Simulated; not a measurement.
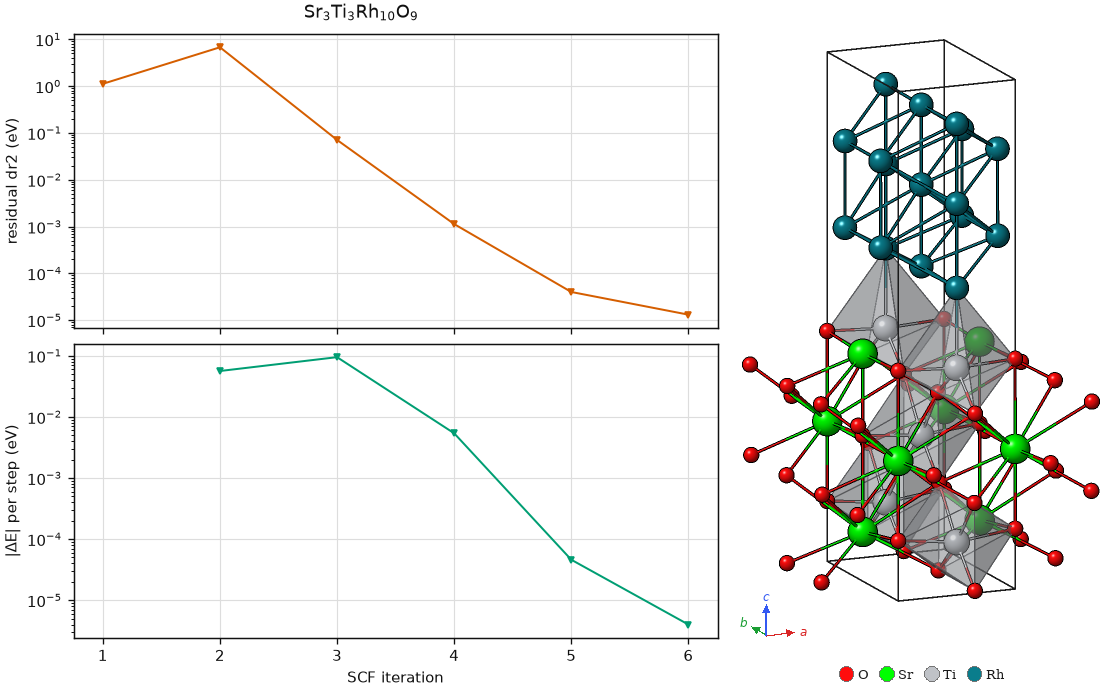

Beside the plot: the structure.

The plot shows the SCF iterations of a calculation: density residual dr2, step-to-step change of the Harris–Foulkes energy. The starting density is a sum of atomic densities corrected by a trained network.

Sr3Ti3Rh10O9 (interface cell, 25 atoms in the cell), run with an electronic-structure code.

```
crystal:
  lattice:
    - [3.9364226089, 0.0, 0.0]
    - [0.0, 5.5669422407, 0.0]
    - [0.0, 0.0, 16.2341020874]
  atoms:
    - { symbol: O, position: [0.499862757, 0.2561336712, 0.0285491083] }
    - { symbol: O, position: [0.4998627614, -0.2557703464, 0.0281791916] }
    - { symbol: Sr, position: [-0.0001382139, -0.4998772954, 0.0966975948] }
    - { symbol: Ti, position: [0.4998558766, -0.0001907917, 0.1040402889] }
    - { symbol: O, position: [-0.0001377908, 2.3374e-06, 0.1184260925] }
    - { symbol: O, position: [0.4998631686, -0.2501727363, 0.2003552258] }
    - { symbol: O, position: [0.499863172, -0.752540032, 0.201317075] }
    - { symbol: Sr, position: [-0.0001402265, -1.0007340337, 0.2751575012] }
    - { symbol: Ti, position: [0.4998678028, -0.5002555679, 0.2751138944] }
    - { symbol: O, position: [-0.0001334134, -0.4997733557, 0.2859152218] }
    - { symbol: O, position: [0.4998596832, -0.7358307941, 0.3775038601] }
    - { symbol: O, position: [0.4998596772, -1.258301721, 0.3762850998] }
    - { symbol: Sr, position: [-0.0001409493, -1.4979489028, 0.4464568161] }
    - { symbol: Ti, position: [0.4998474524, -0.9982873317, 0.4458666827] }
    - { symbol: O, position: [-0.0001419215, -0.9988562404, 0.4520772228] }
    - { symbol: Rh, position: [0.499876194, -0.5016080322, 0.6068722248] }
    - { symbol: Rh, position: [0.4998829637, -1.001634497, 0.6030773718] }
    - { symbol: Rh, position: [-0.0001216148, -0.2488369475, 0.6744646095] }
    - { symbol: Rh, position: [-0.0001216155, -0.7539622766, 0.6744589329] }
    - { symbol: Rh, position: [-0.5001327541, -0.0010576405, 0.7683472761] }
    - { symbol: Rh, position: [-0.5001291656, -0.5010240053, 0.7668006298] }
    - { symbol: Rh, position: [-1.0001299377, 0.2488923351, 0.8447722617] }
    - { symbol: Rh, position: [-1.0001299393, -0.2508922825, 0.8447895515] }
    - { symbol: Rh, position: [-1.5001294377, 0.4990580283, 0.9234942059] }
    - { symbol: Rh, position: [-1.5001270412, -0.0006545798, 0.9250349421] }
basis:
  ecutwfc: 420
kpoints:
  mp_grid: { grid: [9, 6, 2] }
hamiltonian:
  xc: pbe
scf:
  occupations: { method: gaussian, width: 0.1 }
  algorithm: direct_min
output:
  forces: true
  eigenvalues: true
  stress: true
```

Command:
```bash
dft run input.yaml --threads 8 --pin off --max-ram 20480MiB --backend cpu --events-out ev --progress --plain --runs-dir out
```

Question: Did the calculation converge?

Answer: It was still iterating, at step 6, when the time limit ended it. The residual first shoots up to about 7 at step 2. It is still falling at the last step (down to 1.3 × 10⁻⁵).
